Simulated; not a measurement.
# GeS (Pnma): G0W0 against the exchange fraction of its start, part 2 of 2

Wanted: the sensitivity of G0W0 for GeS (Pnma) to the exact-exchange fraction.

G0W0 on a series of starts, plane waves, PAW. Known limits of the many-body steps: not at the basis limit; no spin-orbit coupling; coarse k mesh.

So far. Step 5 (Start PBE with 30 % screened exact exchange): Against the run with 2×4×4 mesh, 685 empty bands, screening to 150 eV, PAW set soft_1 files on PBE with 15 % screened exact exchange, the gap moves by +0.16 eV, while the start moved by +0.37 eV.

**6. Start PBE with 50 % screened exact exchange**

This step: G0W0 on PBE, screened, (fraction 0.5, omega 0.2078 1/A), plane waves, PAW; PAW set soft_1.

Input file input.yaml:

```yaml
crystal:
  lattice:
    - [10.481, 0.0, 0.0]
    - [0.0, 3.646, 0.0]
    - [0.0, 0.0, 4.299]
  atoms:
    - { symbol: Ge, position: [0.1221, 0.25, 0.1277] }
    - { symbol: Ge, position: [0.3779, 0.75, 0.6277] }
    - { symbol: Ge, position: [0.6221, 0.25, 0.3723] }
    - { symbol: Ge, position: [0.8779, 0.75, 0.8723] }
    - { symbol: S, position: [0.8495, 0.25, 0.5023] }
    - { symbol: S, position: [0.6505, 0.75, 0.0023] }
    - { symbol: S, position: [0.3495, 0.25, 0.9977] }
    - { symbol: S, position: [0.1505, 0.75, 0.4977] }
kpoints:
  mp_grid: { grid: [2, 4, 4] }
hamiltonian:
  xc:
    exchange: pbe
    correlation: pbe
    exx: { coeff: 0.5, omega: 0.2078 }
  pseudopotentials: { kind: paw, paw: { folder: soft_1 } }
scf:
  occupations: { method: fixed }
gw:
  n_empty_bands: 685
  ecut_chi: 150.0
  qp_bands: [v2, c2]
  qp_kpoints: band_edges
  screening: { model: contour_deformation }
```

Command:

```bash
> dft run input.yaml --threads 3 --pin off --max-ram 92160MiB --backend cuda --events-out ev --progress --plain --runs-dir out --devices 1 --max-vram 13GiB
```

Numbers of over 12 decimals in the logs are rounded to 6 here.

The log of the run:

```text
GPUs: using 1 of 1 available (devices: 1).
[...]
GPU FFT provider: cuFFT
GPU libraries: cuBLAS 13.8.2, cuFFT 12.4.0, cuSOLVER 12.3.4
Crystal: 8 atoms, lattice volume = 164.281 Å³
Basis set: ecut = 420 eV, 3225 PW (Γ)
Bands: 48, of which v1, the nominal top of the filled ones, is band 40 counted from 1 (39 counted from 0)
Symmetry: 8 space group operations
[...]
k-points: 18 of 32
[...]
1    41      9.6633    -7.8778    -3.6767   -11.3229  0.8164     9.4321     9.4317  root
     1    42     10.1359    -8.5981    -3.8727   -12.1867  0.8153     9.8524     9.8517  root
[...]
15    39      5.1031   -15.8598     1.2104   -14.7493  0.7941     5.2029     5.2030  root
    15    40      5.1031   -15.8598     1.2104   -14.7493  0.7941     5.2029     5.2030  root
    15    41      9.9660    -8.3896    -3.7245   -11.8735  0.8136     9.7259     9.7254  root
    15    42      9.9660    -8.3896    -3.7245   -11.8735  0.8136     9.7259     9.7254  root
[key lines of the parts left out:]
Free energy (F): -20801.089644 eV
Fermi energy:    6.844991 eV
```

Elapsed: 2.9 min, on 1 × NVIDIA H100 80GB HBM3 (shared by 6 runs) with 3 threads of AMD EPYC 7R13 (Zen 3), shared host; peak memory 3.3 GiB; 3.9 min of CPU time.

Numbers from this step:

```yaml
bands_summed: 725
rpa_eps_infinity_on_this_mesh_eigenvalues: 7.041, 7.416, 8.387
plane_waves_in_the_screening_matrix: 695
g0w0_gap_on_the_mesh: 2.098 eV
k_of_the_valence_top: 0, 0, 0
k_of_the_conduction_bottom: 0, 0, 0
starting_gap_on_the_mesh: 2.334 eV
least_direct_g0w0_gap_on_the_computed_points: 2.098 eV
```

Against the run with 2×4×4 mesh, 685 empty bands, screening to 150 eV, PAW set soft_1 files on PBE with 30 % screened exact exchange, the gap moves by +0.21 eV, while the start moved by +0.50 eV.

**7. Start PBE with 75 % screened exact exchange**

This step: G0W0 on PBE, screened, (fraction 0.75, omega 0.2078 1/A), plane waves, PAW; PAW set soft_1.

Changes to input.yaml since step 6:

```diff
@@ -20,3 +20,3 @@
     correlation: pbe
-    exx: { coeff: 0.5, omega: 0.2078 }
+    exx: { coeff: 0.75, omega: 0.2078 }
   pseudopotentials: { kind: paw, paw: { folder: soft_1 } }
```

The log of the run:

```text
GPUs: using 1 of 1 available (devices: 1).
[...]
GPU FFT provider: cuFFT
GPU libraries: cuBLAS 13.8.2, cuFFT 12.4.0, cuSOLVER 12.3.4
Crystal: 8 atoms, lattice volume = 164.281 Å³
Basis set: ecut = 420 eV, 3225 PW (Γ)
Bands: 48, of which v1, the nominal top of the filled ones, is band 40 counted from 1 (39 counted from 0)
Symmetry: 8 space group operations
[...]
k-points: 18 of 32
[...]
1    41      9.9994    -7.6190    -3.5847   -10.8100  0.8340     9.6067     9.6057  root
     1    42     10.5381    -8.3530    -3.7878   -11.6391  0.8325    10.0381    10.0364  root
[...]
15    39      4.5830   -15.8541     1.1291   -15.2172  0.8146     5.0733     5.0752  root
    15    40      4.5830   -15.8541     1.1291   -15.2172  0.8146     5.0733     5.0752  root
    15    41     10.2926    -8.0585    -3.6384   -11.2971  0.8314     9.8938     9.8927  root
    15    42     10.2926    -8.0585    -3.6384   -11.2971  0.8314     9.8938     9.8927  root
[key lines of the parts left out:]
Free energy (F): -20807.313004 eV
Fermi energy:    6.553426 eV
```

Elapsed: 2.8 min, on 1 × NVIDIA H100 80GB HBM3 (shared by 6 runs) with 3 threads; peak memory 3.4 GiB; 3.7 min of CPU time.

Numbers from this step:

| Item | Value |
| --- | --- |
| bands summed | 725 |
| RPA ε∞ on this mesh (eigenvalues) | 5.882, 6.225, 6.698 |
| plane waves in the screening matrix | 695 |
| G0W0 gap on the mesh | 2.360 eV |
| k of the valence top | 0, 0, 0 |
| k of the conduction bottom | 0, 0, 0 |
| starting gap on the mesh | 2.925 eV |
| least direct G0W0 gap on the computed points | 2.360 eV |

Against the run with 2×4×4 mesh, 685 empty bands, screening to 150 eV, PAW set soft_1 files on PBE with 50 % screened exact exchange, the gap moves by +0.26 eV, while the start moved by +0.59 eV.

**8. The series**

All with 2×4×4 mesh, 685 empty bands, screening to 150 eV, PAW set soft_1 files. The hybrids mix exact exchange into PBE, at short range alone; the row at zero is PBE. Times are wall times on 1 × NVIDIA H100 80GB HBM3 (shared by 6 runs) with 3 threads of AMD EPYC 7R13 (Zen 3), shared host, good to a factor of about two.

| exact-exchange fraction | starting gap (eV) | G0W0 gap (eV) | shift (eV) | mean RPA ε∞ | time |
| --- | --- | --- | --- | --- | --- |
| 0 | 1.13 | 1.58 | +0.45 | 12.89 | 76 s |
| 0.1 | 1.35 | 1.68 | +0.33 | 11.37 | 2.7 min |
| 0.15 | 1.47 | 1.73 | +0.27 | 10.73 | 3.5 min |
| 0.3 | 1.83 | 1.89 | +0.06 | 9.15 | 3.2 min |
| 0.5 | 2.33 | 2.10 | −0.24 | 7.61 | 2.9 min |
| 0.75 | 2.92 | 2.36 | −0.57 | 6.27 | 2.8 min |

The parts of the quasiparticle energy at the two band edges (eV; QP = start + Σx + Σc − Vxc):

| run | edge | start | Σx | Σc | Vxc | Z | QP |
| --- | --- | --- | --- | --- | --- | --- | --- |
| PBE | valence top | 7.55 | -17.00 | 1.08 | -15.47 | 0.75 | 7.10 |
| PBE | conduction bottom | 8.68 | -8.51 | -3.66 | -12.17 | 0.77 | 8.68 |
| PBE with 75 % screened exact exchange | valence top | 6.41 | -16.98 | 0.93 | -16.42 | 0.82 | 6.78 |
| PBE with 75 % screened exact exchange | conduction bottom | 9.48 | -7.69 | -3.48 | -10.83 | 0.84 | 9.14 |

For a hybrid start, Vxc holds its share of exact exchange. Where G0W0 reorders the edges (PBE with 75 % screened exact exchange), the two states listed lie further apart at the start than the starting gap.

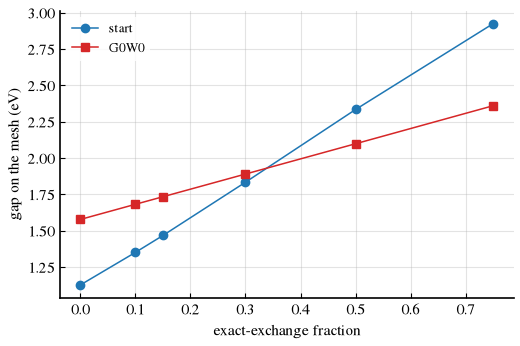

Starting and G0W0 gaps against the exact-exchange fraction.

**9. What came out**

| Item | Value |
| --- | --- |
| PBE | start 1.13 eV, G0W0 1.58 eV |
| PBE with 10 % screened exact exchange | start 1.35 eV, G0W0 1.68 eV |
| PBE with 15 % screened exact exchange | start 1.47 eV, G0W0 1.73 eV |
| PBE with 30 % screened exact exchange | start 1.83 eV, G0W0 1.89 eV |
| PBE with 50 % screened exact exchange | start 2.33 eV, G0W0 2.10 eV |
| PBE with 75 % screened exact exchange | start 2.92 eV, G0W0 2.36 eV |
| known limits | not at the basis limit; no spin-orbit coupling; coarse k mesh |

**Reading.** From 0 to 0.75 the starting gap changes by +1.80 eV and the G0W0 gap by +0.78 eV, while the mean ε∞ goes from 12.89 to 6.27. Against experiment, by G0W0@PBE: the direct gap of 1.58 eV lies −0.20 eV from the measured 1.78 eV (exciton, 5 K, 2021); the direct gap of 1.58 eV lies −0.20 eV from the measured 1.778 eV (exciton, 0 K, encapsulated, 2023). An exciton line or allowed optical edge lies below the quasiparticle gap by the binding energy; a forbidden edge can push the onset above it. The fundamental gap at the top of the series is 2.36 eV. These are gaps on a coarse mesh. The calculation has static nuclei and no excitons; a measured gap holds zero-point and thermal motion, which mostly lowers it. Bands and cutoff are finite, so the gap is not at the basis limit. The miss can reach some tenths of an eV and take either sign; the mesh is an error of its own. The 2×4×4 mesh is coarse for this cell (its supercell is 15 Å along the shortest edge). The RPA ε∞ on it, from the PBE start, is 11.05, 11.58 and 16.03; such meshes misread the long-range screening, most where the gap is narrow. The many-body steps are scalar-relativistic: spin-orbit coupling is not in them.

[Paths, hosts, dates, memory and timing lines, banners, echoed tables and standing remarks are left out of the program output.]

[Logs are printed without paths, hosts, clocks, repeated set-up lines and the standing remarks that a program may print on its own settings, such as how far it seeks lower states.]

[Runs of the session that timed out or met a known fault of the program may be left out.]

[Cells called generated may have been cut or substituted from an entry of the Crystallography Open Database or the Materials Project.]

[Hosts, paths, dates, database ids (printed as entryN), source tags and the programs' standing remarks are cut or masked in the printed files.]
